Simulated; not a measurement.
# C4H6O: a spread of methods and bases

How do the results and run time of C4H6O respond when the settings are drawn wide?

Program: an electronic-structure code, Gaussian basis. Level of theory: the settings change from run to run. These are calculated values, not measurements.

## Step 1: The geometry

The geometry comes from an earlier relaxation with PBE0-D4 in a triple-zeta def2 set; it is a stationary point, not always the lowest conformer.

SMILES `C1=CCOC1`, 11 atoms, charge 0, spin multiplicity 1.

Atoms are counted from 1 here; the program's logs count them from 0.

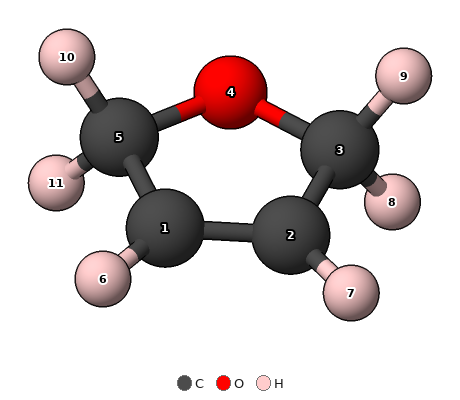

The geometry (carbon dark grey, oxygen red, hydrogen pink); atoms are numbered from 1 in the order of the file.

## Step 2: LC-wPBE/def2-TZVPD

This run has charge +1, multiplicity 2, a point charge of -1.00 e beside it, high accuracy.

Contents of in.yaml:

```yaml
crystal:
  periodic: [false, false, false]
  atoms:
    - {symbol: C, position_ang: [-0.692278, 0.810221, -0.313317]}
    - {symbol: C, position_ang: [-0.773484, 0.087697, 0.792404]}
    - {symbol: C, position_ang: [0.350381, -0.893240, 0.834599]}
    - {symbol: O, position_ang: [1.088449, -0.662837, -0.353189]}
    - {symbol: C, position_ang: [0.493159, 0.377277, -1.109802]}
    - {symbol: H, position_ang: [-1.364711, 1.599591, -0.622388]}
    - {symbol: H, position_ang: [-1.525435, 0.169514, 1.566143]}
    - {symbol: H, position_ang: [-0.004467, -1.933597, 0.858340]}
    - {symbol: H, position_ang: [0.998614, -0.748729, 1.710666]}
    - {symbol: H, position_ang: [1.216658, 1.191506, -1.258673]}
    - {symbol: H, position_ang: [0.213115, 0.002587, -2.104792]}
basis:
  gaussian: {orbitals: def2-TZVPD, point_charges: [{charge: -1.00, position_ang: [4.483, 0.959, 0.286]}]}
total_charge: 1
magnetization: {spin_polarized: true, initial_magnetization: 1}
hamiltonian: {xc: {name: LC-wPBE}}
accuracy: high
output: {forces: true}
```

Launch:

```bash
dft run in.yaml --threads 4 --pin off --events-out ev --progress --plain --max-ram 10444MiB
```

Output, shortened:

```text
Functional definition: LC-wPBE
  name "LC-wPBE"
  cite "Vydrov & Scuseria, J. Chem. Phys. 125, 234109 (2006) doi:10.1063/1.2409292"
  cite "Heyd & Scuseria, J. Chem. Phys. 120, 7274 (2004) doi:10.1063/1.1668634"
  cite "Ernzerhof & Perdew, J. Chem. Phys. 109, 3313 (1998) doi:10.1063/1.476928"
  cite "Perdew, Burke & Ernzerhof, Phys. Rev. Lett. 77, 3865 (1996) doi:10.1103/PhysRevLett.77.3865"
  parent pbe
[...]
4020 factors; integrals over basis functions are off by at most 3.7e-9 eV
831 factors; integrals over basis functions are off by at most 2.2e-9 eV
[...]
mean field -6283.90415187 eV, -230.9292181981 hartree, gradient 5.0e-8 eV, S^2 0.756681; 2 other end points of the search recorded, 0 dependent functions left out
[...]
reference -6283.90415187 eV, -230.9292181981 hartree; 19, 18 occupied and 223, 224 virtual orbitals, 4020 factors
Total energy: -6283.90415187 eV, -230.9292181981 hartree
Atom 0 at    -0.692278     0.810221    -0.313317 Å, force     0.599467     0.280646    -1.132915 eV/Å
Atom 1 at    -0.773484     0.087697     0.792404 Å, force     0.418644    -0.925108     0.785009 eV/Å
Atom 2 at     0.350381    -0.893240     0.834599 Å, force    -0.699208     1.520497    -1.117348 eV/Å
Atom 3 at     1.088449    -0.662837    -0.353189 Å, force    -0.452855     0.158561     0.019661 eV/Å
Atom 4 at     0.493159     0.377277    -1.109802 Å, force    -0.953006    -0.411334     1.830154 eV/Å
Atom 5 at    -1.364711     1.599591    -0.622388 Å, force     0.070224     0.003489    -0.020666 eV/Å
Atom 6 at    -1.525435     0.169514     1.566143 Å, force     0.064320    -0.021747     0.016985 eV/Å
Atom 7 at    -0.004467    -1.933597     0.858340 Å, force     0.283844    -0.207164    -0.076730 eV/Å
Atom 8 at     0.998614    -0.748729     1.710666 Å, force     0.428415    -0.094557    -0.018169 eV/Å
Atom 9 at     1.216658     1.191506    -1.258673 Å, force     0.567914    -0.036369    -0.047963 eV/Å
Atom 10 at     0.213115     0.002587    -2.104792 Å, force     0.315330    -0.160226    -0.159344 eV/Å
Dipole moment:     0.086545     0.134756     0.038467 e Å
```

It took 20 s on 4 threads of AMD EPYC 9R14, shared host; peak memory 2.1 GiB.

Largest force 2.104 eV/Å, ⟨S²⟩ 0.757.

## Step 3: LC-wPBE/aug-cc-pVTZ

This run has a point charge of -1.00 e beside it.

Edit in.yaml of step 2 so:

```diff
@@ -15,7 +15,4 @@
 basis:
-  gaussian: {orbitals: def2-TZVPD, point_charges: [{charge: -1.00, position_ang: [4.483, 0.959, 0.286]}]}
-total_charge: 1
-magnetization: {spin_polarized: true, initial_magnetization: 1}
+  gaussian: {orbitals: aug-cc-pVTZ, point_charges: [{charge: -1.00, position_ang: [5.185, -0.337, 0.536]}]}
 hamiltonian: {xc: {name: LC-wPBE}}
-accuracy: high
 output: {forces: true}
```

The command is unchanged.

Output, shortened:

```text
Functional definition: LC-wPBE
  name "LC-wPBE"
  cite "Vydrov & Scuseria, J. Chem. Phys. 125, 234109 (2006) doi:10.1063/1.2409292"
  cite "Heyd & Scuseria, J. Chem. Phys. 120, 7274 (2004) doi:10.1063/1.1668634"
  cite "Ernzerhof & Perdew, J. Chem. Phys. 109, 3313 (1998) doi:10.1063/1.476928"
  cite "Perdew, Burke & Ernzerhof, Phys. Rev. Lett. 77, 3865 (1996) doi:10.1103/PhysRevLett.77.3865"
  parent pbe
[...]
1391 factors; their error is unknown
791 factors; integrals over basis functions are off by at most 3.2e-5 eV
[...]
mean field -6289.89036632 eV, -231.1492075215 hartree, gradient 9.1e-6 eV, S^2 0.000000; 0 other end points of the search recorded, 0 dependent functions left out
[...]
reference -6289.89036633 eV, -231.1492075219 hartree; 19, 19 occupied and 349, 349 virtual orbitals, 1391 factors
Total energy: -6289.89036633 eV, -231.1492075219 hartree
[...]
Atom 1 at    -0.773484     0.087697     0.792404 Å, force    -0.027279     0.198948    -0.350204 eV/Å
Atom 2 at     0.350381    -0.893240     0.834599 Å, force     0.246534    -0.030393     0.044205 eV/Å
Atom 3 at     1.088449    -0.662837    -0.353189 Å, force    -0.412590     0.068475    -0.028565 eV/Å
Atom 4 at     0.493159     0.377277    -1.109802 Å, force     0.241606    -0.035878     0.008088 eV/Å
Atom 5 at    -1.364711     1.599591    -0.622388 Å, force     0.010528     0.000582     0.028282 eV/Å
Atom 6 at    -1.525435     0.169514     1.566143 Å, force     0.014669     0.025166    -0.011061 eV/Å
Atom 7 at    -0.004467    -1.933597     0.858340 Å, force     0.011980     0.074393    -0.022907 eV/Å
Atom 8 at     0.998614    -0.748729     1.710666 Å, force    -0.012869     0.001341    -0.158604 eV/Å
Atom 9 at     1.216658     1.191506    -1.258673 Å, force    -0.034873    -0.125314     0.061355 eV/Å
Atom 10 at     0.213115     0.002587    -2.104792 Å, force     0.001938     0.009578     0.069734 eV/Å
Dipole moment:    -0.060368     0.145060     0.112422 e Å
```

Run time: 4.9 s. Hardware: 4 threads of AMD EPYC 9R14, shared host; peak memory 1.2 GiB.

Largest force 0.419 eV/Å, dipole 0.93 D.

## Step 4: B97/def2-mTZVPP

This run has unrestricted orbitals, a grid of angular degree 47.

Edit in.yaml of step 3 so:

```diff
@@ -15,4 +15,5 @@
 basis:
-  gaussian: {orbitals: aug-cc-pVTZ, point_charges: [{charge: -1.00, position_ang: [5.185, -0.337, 0.536]}]}
-hamiltonian: {xc: {name: LC-wPBE}}
+  gaussian: {orbitals: def2-mTZVPP, final_grid: {core_spheres: 20, valence_spheres: 16, degree: 47}}
+magnetization: {spin_polarized: true, initial_magnetization: 0}
+hamiltonian: {xc: {name: B97}}
 output: {forces: true}
```

Launched as before.

Output, shortened:

```text
Functional definition: B97
  name "B97"
  cite "Becke, J. Chem. Phys. 107, 8554 (1997) doi:10.1063/1.475007"
[...]
      + integral(e_c_pw_opposite_spin*poly(b97_u_opposite, cos0, cos1, cos2))
1206 factors; integrals over basis functions are off by at most 1.1e-3 eV
[...]
mean field -6291.69314142 eV, -231.2154582846 hartree, gradient 7.8e-5 eV, S^2 0.000000; 0 other end points of the search recorded, 0 dependent functions left out
[...]
reference -6291.69316147 eV, -231.2154590213 hartree; 19, 19 occupied and 111, 111 virtual orbitals, 1206 factors
Total energy: -6291.69316147 eV, -231.2154590213 hartree
Atom 0 at    -0.692278     0.810221    -0.313317 Å, force    -0.249869     0.288305    -0.107366 eV/Å
Atom 1 at    -0.773484     0.087697     0.792404 Å, force    -0.278153     0.035309     0.280092 eV/Å
Atom 2 at     0.350381    -0.893240     0.834599 Å, force     0.036489    -0.285003     0.353098 eV/Å
Atom 3 at     1.088449    -0.662837    -0.353189 Å, force     0.399712    -0.243803    -0.129953 eV/Å
Atom 4 at     0.493159     0.377277    -1.109802 Å, force     0.091647     0.204792    -0.396091 eV/Å
Atom 5 at    -1.364711     1.599591    -0.622388 Å, force    -0.038410     0.047384    -0.020999 eV/Å
Atom 6 at    -1.525435     0.169514     1.566143 Å, force    -0.043451     0.002593     0.047611 eV/Å
Atom 7 at    -0.004467    -1.933597     0.858340 Å, force    -0.017573    -0.081160     0.004772 eV/Å
Atom 8 at     0.998614    -0.748729     1.710666 Å, force     0.052524     0.002319     0.064781 eV/Å
Atom 9 at     1.216658     1.191506    -1.258673 Å, force     0.058638     0.056518    -0.018222 eV/Å
Atom 10 at     0.213115     0.002587    -2.104792 Å, force    -0.011553    -0.027253    -0.077723 eV/Å
Dipole moment:    -0.273779     0.166298     0.088562 e Å
```

Wall time 2.8 s (4 threads of AMD EPYC 9R14, shared host).

Largest force 0.486 eV/Å, dipole 1.60 D, ⟨S²⟩ 0.000.

## Step 5: MP2/pcseg-2

Edit in.yaml of step 4 so:

```diff
@@ -15,5 +15,5 @@
 basis:
-  gaussian: {orbitals: def2-mTZVPP, final_grid: {core_spheres: 20, valence_spheres: 16, degree: 47}}
-magnetization: {spin_polarized: true, initial_magnetization: 0}
-hamiltonian: {xc: {name: B97}}
+  gaussian: {orbitals: pcseg-2}
+hamiltonian: {xc: {name: HF}}
+correlation: {method: mp2}
 output: {forces: true}
```

The command is unchanged.

Output, shortened:

```text
Functional definition: HF
  name "HF"
  cite "Fock, Z. Phys. 61, 126 (1930) doi:10.1007/BF01340294"
  parent pbe
[...]
1385 factors; integrals over basis functions are off by at most 9.1e-4 eV
[...]
mean field -6254.95247533 eV, -229.8652637094 hartree, gradient 1.1e-6 eV, S^2 0.000000; 0 other end points of the search recorded, 0 dependent functions left out
5 core orbitals not correlated: weight in the atoms' cores, before any rotation towards them, 1.000 or more for the frozen orbitals, at most 0.000 for the correlated occupied ones
reference -6254.95247533 eV, -229.8652637094 hartree; 14, 14 occupied and 215, 215 virtual orbitals, 1385 factors
second order -23.76331790 eV of doubles, -0.00000000 eV of singles
[...]
Total energy: -6278.71579323 eV, -230.7385495348 hartree
Atom 0 at    -0.692278     0.810221    -0.313317 Å, force    -0.149675     0.398125    -0.379037 eV/Å
Atom 1 at    -0.773484     0.087697     0.792404 Å, force    -0.213931    -0.174937     0.498225 eV/Å
Atom 2 at     0.350381    -0.893240     0.834599 Å, force    -0.001998    -0.315214     0.438554 eV/Å
Atom 3 at     1.088449    -0.662837    -0.353189 Å, force     0.291192    -0.177175    -0.094386 eV/Å
Atom 4 at     0.493159     0.377277    -1.109802 Å, force     0.064241     0.273134    -0.461467 eV/Å
Atom 5 at    -1.364711     1.599591    -0.622388 Å, force     0.086638    -0.111568     0.053386 eV/Å
Atom 6 at    -1.525435     0.169514     1.566143 Å, force     0.098940    -0.002103    -0.114074 eV/Å
Atom 7 at    -0.004467    -1.933597     0.858340 Å, force     0.059546     0.220283    -0.030698 eV/Å
Atom 8 at     0.998614    -0.748729     1.710666 Å, force    -0.128845    -0.001705    -0.190416 eV/Å
Atom 9 at     1.216658     1.191506    -1.258673 Å, force    -0.147260    -0.165789     0.060644 eV/Å
Atom 10 at     0.213115     0.002587    -2.104792 Å, force     0.041153     0.056948     0.219269 eV/Å
Dipole moment:    -0.290584     0.176605     0.094060 e Å
```

Run time: 4.4 s. Hardware: 4 threads of AMD EPYC 9R14, shared host; peak memory 0.69 GiB.

Largest force 0.570 eV/Å, dipole 1.69 D.

[end of part 1 of 2]
